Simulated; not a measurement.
# Single-point calculation, with input and output: AlNi

The run: single-point calculation of AlNi (Cmmm, 2 atoms in the cell). Method and program: DFT PBEsol, scalar-relativistic, plane waves, PAW, spin-polarised.

The structure derives from a Materials Project entry.

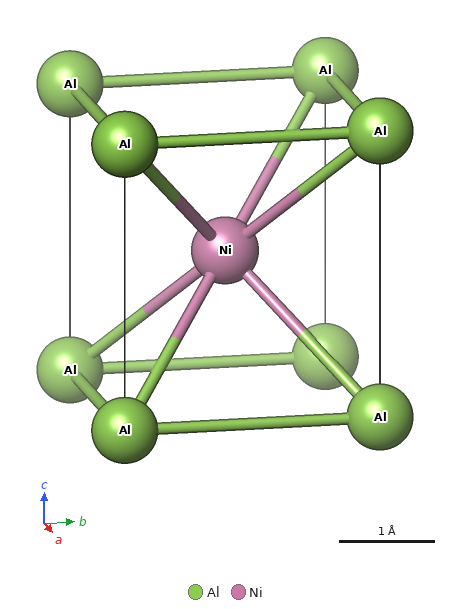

The input geometry (ball-and-stick view of the cell of the calculation, seen slightly off an axis). An atom can appear more than once, as a periodic image. Near neighbours in the periodic cell (some may lie outside the picture): Al has 4 Al at 2.75 Å and 8 Ni at 2.48 to 2.49 Å; Ni has 8 Al at 2.48 to 2.49 Å and 4 Ni at 2.75 Å.

**The input**
```yaml
crystal:
  lattice:
    - [1.938694, -1.95319015, 0.0]
    - [1.938694, 1.95319015, 0.0]
    - [0.0, 0.0, 3.0994300413]
  atoms:
    - { symbol: Al, position: [0.0, 0.0, 0.0] }
    - { symbol: Ni, position: [0.5, 0.5, 0.5], spin: 2.0 }
basis:
  ecutwfc: 420
kpoints:
  mp_grid: { grid: [6, 6, 6] }
hamiltonian:
  xc: pbesol
scf:
  occupations: { method: gaussian, width: 0.1 }
output:
  forces: true
  stress: true
  eigenvalues: true
  populations: true
magnetization:
  spin_polarized: true
```

Run on 1 thread of Intel Xeon @ 2.50GHz (Skylake/Cascade Lake), 32 GiB of memory available, shared host.

Command:
```bash
dft run input.yaml --threads 1 --pin off --max-ram 2560MiB --backend cpu --events-out ev --progress --plain --runs-dir out
```

**Log**
```
Engine: dft, x86_64-unknown-linux-gnu
Pseudopotentials: kind: paw
Pseudopotential: Al, paw, valence charge 3, recommended cutoff 420 eV (normal), Al.paw
Pseudopotential: Ni, paw, valence charge 18, recommended cutoff 420 eV (normal), Ni.paw
Functional definition: PBEsol
  exchange = pbesol_x
  correlation = pbesol_c
Crystal: 2 atoms, lattice volume = 23.473 Å³
Basis set: ecut = 420 eV, 475 PW (Γ), exchange–correlation on 40×40×48 points (8 copies of the dense FFT grid, shifted against one another)
Bands: 16, of which v1, the nominal top of the filled ones, is band 11 counted from 1 (10 counted from 0)
Symmetry: 8 space group operations
Space group: Cmmm (ITA 65), of the structure as read, at distance tolerance 2.9e-5 Å
Magnetic group: BNS 65.481 (UNI 579), of the structure as read, at distance tolerance 2.9e-5 Å
k-points: 52 of 216
Non-local potential: Al, projectors of the file, l = 0: 2, l = 1: 2, l = 2: 1
Non-local potential: Ni, projectors of the file, l = 0: 3, l = 1: 2, l = 2: 3, l = 3: 1
PAW form: soft (Blöchl's): semilocal exchange-correlation on the pseudo side does not see the compensation charge
PAW frozen core: Al, regenerated for the run's functional, and the local potential with it (the file was generated under x = pbe(κ = 0.804, μ = 0.2195149727645171), c = pbe(β = 0.06672455060314922))
PAW frozen core: Ni, regenerated for the run's functional, and the local potential with it (the file was generated under x = pbe(κ = 0.804, μ = 0.2195149727645171), c = pbe(β = 0.06672455060314922))
PAW one-centre angular grid: Al, 110 points (default); XC on 64 Gauss nodes
PAW one-centre angular grid: Ni, 590 points (default); XC on 64 Gauss nodes
Initial density: superposition of atomic densities (chi_scale 0.1, normalization cell)
Starting moments: Σ|m| = 2 μB on 1 of 2 sites
Initial wavefunctions: pseudopotential atomic-orbital guess
Functional: x = pbesol(κ = 0.804, μ = 0.12345679012345678), c = pbesol(β = 0.046)
SCF iter   1: F=—  HF=-6330.092606 eV  |F-HF|=—  |Δ(HF+E_count)|=         —  Δρ=1.86e-1 (↑1.86e-1 ↓1.13e-1)  dr2=1.04e0  dr2_m=4.68e0  M=0.399 μB ∫|m|=0.471 μB  β_m=0.30  ethr=3.10e-3  ⟨swp⟩=4.5  Hψ=7325  notcnv=0
Mixer restart at iter 1: flushing history
preconditioner: auto → none  [metal: Δε(μ)=0.014 eV  Ē_g=10.490 eV  σ=0.100 eV  W_gap=0.08  n_scr=6 (ndim 8)  ℏωp=27.6 eV  f_vac=0.000  D(μ)=1.39/eV (n_scr^D=18)  sad-step TF]
SCF iter   2: F=—  HF=-6329.652675 eV  |F-HF|=—  |Δ(HF+E_count)|=   4.40e-1  Δρ=1.56e-1 (↑1.14e-1 ↓1.56e-1)  dr2=4.95e-1  dr2_m=3.91e0  M=0.112 μB ∫|m|=0.183 μB  β_m=0.65  ethr=3.10e-3  ⟨swp⟩=2.5  Hψ=3502  notcnv=0  defer=113
SCF iter   3: F=—  HF=-6330.771778 eV  |F-HF|=—  |Δ(HF+E_count)|=    1.12e0  Δρ=8.61e-2 (↑8.61e-2 ↓3.51e-2)  dr2=3.96e-1  dr2_m=7.77e-1  M=0.036 μB ∫|m|=0.082 μB  β_m=0.82  ethr=2.36e-3  ⟨swp⟩=3.2  Hψ=3629  notcnv=0  defer=117
SCF iter   4: F=—  HF=-6330.861699 eV  |F-HF|=—  |Δ(HF+E_count)|=   8.99e-2  Δρ=3.66e-2 (↑3.66e-2 ↓1.35e-2)  dr2=9.22e-2  dr2_m=1.30e-1  M=-0.024 μB ∫|m|=0.028 μB  β_m=0.73  ethr=1.88e-3  ⟨swp⟩=2.4  Hψ=3238  notcnv=0  defer=120
SCF iter   5: F=—  HF=-6330.835106 eV  |F-HF|=—  |Δ(HF+E_count)|=   2.66e-2  Δρ=1.32e-2 (↑1.32e-2 ↓3.68e-3)  dr2=4.10e-2  dr2_m=5.87e-3  M=-0.007 μB ∫|m|=0.007 μB  β_m=0.87  ethr=4.39e-4  ⟨swp⟩=1.5  Hψ=1795  notcnv=0  defer=120
SCF iter   6: F=—  HF=-6330.829067 eV  |F-HF|=—  |Δ(HF+E_count)|=   6.04e-3  Δρ=3.62e-3 (↑1.49e-3 ↓3.62e-3)  dr2=7.82e-4  dr2_m=1.39e-3  M=0.003 μB ∫|m|=0.004 μB  β_m=0.83  ethr=1.95e-4  ⟨swp⟩=2.1  Hψ=2296  notcnv=0  defer=120
SCF iter   7: F=—  HF=-6330.828971 eV  |F-HF|=—  |Δ(HF+E_count)|=   9.58e-5  Δρ=1.15e-3 (↑5.81e-4 ↓1.15e-3)  dr2=5.50e-5  dr2_m=1.60e-4  M=0.001 μB ∫|m|=0.002 μB  β_m=0.84  ethr=3.72e-6  ⟨swp⟩=1.5  Hψ=2331  notcnv=0  defer=120
SCF iter   8: F=—  HF=-6330.828974 eV  |F-HF|=—  |Δ(HF+E_count)|=   3.23e-6  Δρ=2.58e-4 (↑1.55e-4 ↓2.58e-4)  dr2=2.23e-6  dr2_m=9.15e-6  M=0.000 μB ∫|m|=0.000 μB  β_m=0.91  ethr=2.62e-7  ⟨swp⟩=2.0  Hψ=2141  notcnv=0  defer=120
SCF iter   9: F=—  HF=-6330.828979 eV  |F-HF|=—  |Δ(HF+E_count)|=   5.03e-6  Δρ=3.20e-5 (↑3.20e-5 ↓1.33e-5)  dr2=7.59e-8  dr2_m=1.07e-7  M=0.000 μB ∫|m|=0.000 μB  β_m=0.91  ethr=1.06e-8  ⟨swp⟩=2.1  Hψ=2325  notcnv=0  defer=120
SCF iter  10: F=—  HF=-6330.828979 eV  |F-HF|=—  |Δ(HF+E_count)|=   9.36e-9  Δρ=3.96e-6 (↑3.96e-6 ↓1.86e-6)  dr2=4.70e-9  dr2_m=3.07e-10  M=-0.000 μB ∫|m|=0.000 μB  β_m=0.95  ethr=3.62e-10  ⟨swp⟩=1.6  Hψ=1933  notcnv=0  defer=120
SCF iter  11: F=—  HF=-6330.828979 eV  |F-HF|=—  |Δ(HF+E_count)|=  4.08e-10  Δρ=3.61e-7 (↑3.61e-7 ↓2.88e-7)  dr2=7.39e-11  dr2_m=2.73e-12  M=-0.000 μB ∫|m|=0.000 μB  β_m=0.96  ethr=2.24e-11  ⟨swp⟩=1.9  Hψ=2218  notcnv=0  defer=120
SCF iter  12: F=-6330.828979 eV  HF=-6330.828979 eV  |F-HF|=1.82e-12  |Δ(HF+E_count)|=  9.09e-12  Δρ=5.54e-8 (↑4.70e-8 ↓5.54e-8)  dr2=1.86e-12  dr2_m=5.77e-14  M=-0.000 μB ∫|m|=0.000 μB  ethr=1.00e-12  ⟨swp⟩=5.9  Hψ=5759  notcnv=0
SCF 1 converged in 12 iterations: F = -6330.828979 eV  dr2 = 1.86e-12
  greatest PAW one-centre occupation: 1.001 electrons in one spin orbital (limit 2), on the Ni atom at site 1 (counted from 0), in its partial waves of l = 1
```

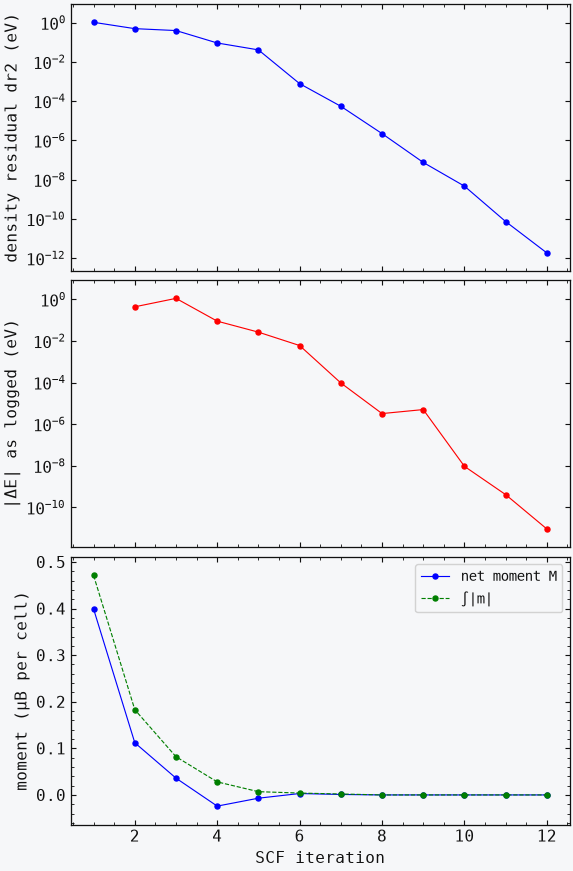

Convergence of the self-consistent field: density residual dr2, size of the energy change and magnetic moment against the SCF iteration. The residual falls at every step. The net moment goes from 0.4 to 0.0 μB per cell, and ∫|m| falls to zero.

```
WARN: the starting moments were not kept: the SCF closed with an absolute magnetisation of 1.9e-7 μB, where they sum to 2 μB in size (1 site). That is at most 0.1 of that sum. Measured as dr2_m measures the in/out step, that magnetisation stands 1.0e-14 eV from none, at or under the dr2_threshold of 1.0e-7 eV: it is no larger than a step whose dr2_m would equal this threshold. The system may hold no moment; this SCF shows only that its start led to no more than that. To try another start: raise the starting moments (crystal.atoms[].spin, magnetization.per_species, magnetization.initial_magnetization, or on a non-collinear deck that types none of these the spinor_matrix: blocks that start its atoms; where the total moment is fixed, keep their sum and leave initial_magnetization as it is; typed ones take the place of any that the run laid by itself, positive ones on a crystal's lanthanoids without a Hubbard term where scf.initial_density.shell_occupations: [] is typed) or, if the notice of its spin-set hold's release reads "site moments contracting" or "site moments show no strong build", lengthen the hold (scf.mixing.spin_hold: { on: { confirm: 4 } }). Each may lead to a state that holds a moment. A second SCF, from the converged charge density, with the starting moments and any scf.initial_density.shell_occupations laid on it anew, would have followed, and was not run: the deck does not ask for one (magnetization.retry_lost_moments is false, the default). To let it run, set magnetization.retry_lost_moments: true and run the deck again, where that key's refused combinations let it; where memory then withholds it, that run's warning says so.
SCF converged after 12 iterations
Magnetization: -0.0000 μB (10.5000 up, 10.5000 down)
Absolute magnetization: 0.0000 μB (∫|ρ↑−ρ↓|, with the PAW one-centre terms)
Spin contamination: 0.0000 ħ² per cell (⟨S²⟩ above its minimum at these occupations)
Per-site moments (μB) at R_I (Å): [(-1.09601764438321e-8, 1.0238106297805967), (-8.665006745677278e-9, 1.0238106297805967)]
Free energy (F): -6330.828979 eV
Harris-Foulkes:  -6330.828979 eV  (|F-HF|=1.82e-12)
Internal energy: -6330.824660 eV  (E = F + TS)
E sigma→0 (E₀):  -6330.826820 eV
Entropy (-TS):   -0.004320 eV (-2.160 meV/atom)
Fermi energy:    14.346020 eV
--- Per-component energies (eV) ---
  E_band       = -331.881965
  E_kinetic    = 312.028001
  E_local      = -4435.841103  (includes V_loc(G=0)·N_el)
  E_nonlocal   = 648.449861
  E_hartree    = 1908.505766
  E_xc         = -125.922426
  E_vxc        = -141.158546  (∫ρ·V_xc dr)
  E_paw        = -2052.541890  (= ΣΔE_a)
  E_vpaw       = -532.372099  (= ΣTr[D̂ρ^β])
  E_aug_tail   = 0.000507  (compensation charges beyond the density's cutoff)
  E_ewald      = -2585.719804
  E_core_change = 0.216428  (= ΣΔE_core)
  E_smearing   = -0.004320  (= −TS)
  E_closure    = -0.000000  (closes the sum)
  Σ components = -6330.828979   (vs F -6330.828979, Δ=0.00e0)
--- Forces (eV/Å), atoms counted from 1 ---
  atom   1  Al    -0.00000000     0.00000000     0.00000000
  atom   2  Ni     0.00000000    -0.00000000     0.00000000
  max |Σ_I F_I| component: 2.48e-29 eV/Å
--- Stress (GPa, compression-positive) ---
        2.548755      -0.000000      -0.000000
       -0.000000       0.722251       0.000000
       -0.000000       0.000000      -2.498609
  P = ⅓ Tr σ = 0.2575 GPa (2.575 kbar)
--- Band table (eV; the first three rows and the last of 104) ---
  k-point 0 ↑: bands = ["-88.8733", "-49.4234", "-49.4152", "-49.4136", "2.8656", "10.7465", "10.8673", "12.5301", "12.5482", "12.8275", "17.0837", "21.1858", "21.2285", "21.3354", "22.7919", "28.7479"]
  k-point 1 ↑: bands = ["-88.8732", "-49.4258", "-49.4151", "-49.4134", "3.3065", "10.4808", "10.9429", "12.4110", "12.4307", "12.8381", "14.9484", "21.7342", "21.7731", "22.7350", "24.0289", "29.4460"]
  k-point 2 ↑: bands = ["-88.8730", "-49.4307", "-49.4148", "-49.4131", "4.5926", "9.0221", "11.0997", "12.1905", "12.2129", "12.8594", "13.2431", "22.6054", "23.2395", "23.2717", "27.1336", "28.3139"]
  k-point 51 ↓: bands = ["-88.8672", "-49.4500", "-49.4489", "-49.4257", "9.9780", "10.0019", "10.0328", "13.0153", "13.3374", "15.9838", "16.2037", "16.3240", "18.1161", "18.2624", "18.3538", "19.5693"]
--- Löwdin populations: 2 sites ---
  site symbol       q [e]    m [muB]
     0     Al      3.2870    -0.0000
     1     Ni     17.5298    -0.0000
  spilling = 0.008724 (of n_electrons = 21.000000)
```

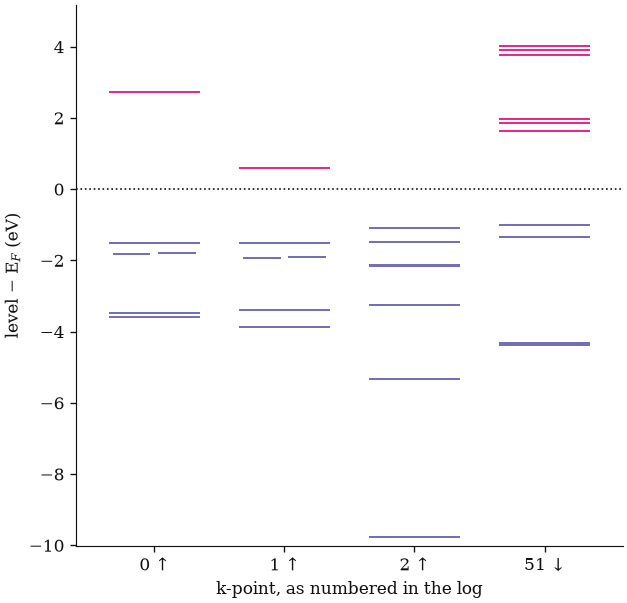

Kohn–Sham levels near the Fermi level (dotted) at the few k-points that the log prints; levels within 0.02 eV of each other stand side by side. The system is metallic on the full mesh.

**Summary**

```json
{"quantity": "outcome", "value": "converged"}
{"quantity": "space group (tolerance 0.01 Å)", "value": "Cmmm (65)"}
{"quantity": "electrons treated", "value": "21"}
{"quantity": "free energy", "value": "−6330.8290 eV"}
{"quantity": "Fermi energy", "value": "14.346 eV"}
{"quantity": "gap on the k-point mesh", "value": "none (metallic)"}
{"quantity": "net moment of the cell", "value": "0.00 μB"}
{"quantity": "integrated absolute moment", "value": "0.00 μB"}
{"quantity": "pressure", "value": "0.26 GPa"}
{"quantity": "largest force (length of the vector)", "value": "under 0.001 eV/Å"}
{"quantity": "wall time", "value": "10 s (CPU time 4.3 s; the host was busy)"}
{"quantity": "peak memory", "value": "0.38 GiB"}
```

**Notes**

The program warns: some starting moments were not kept.
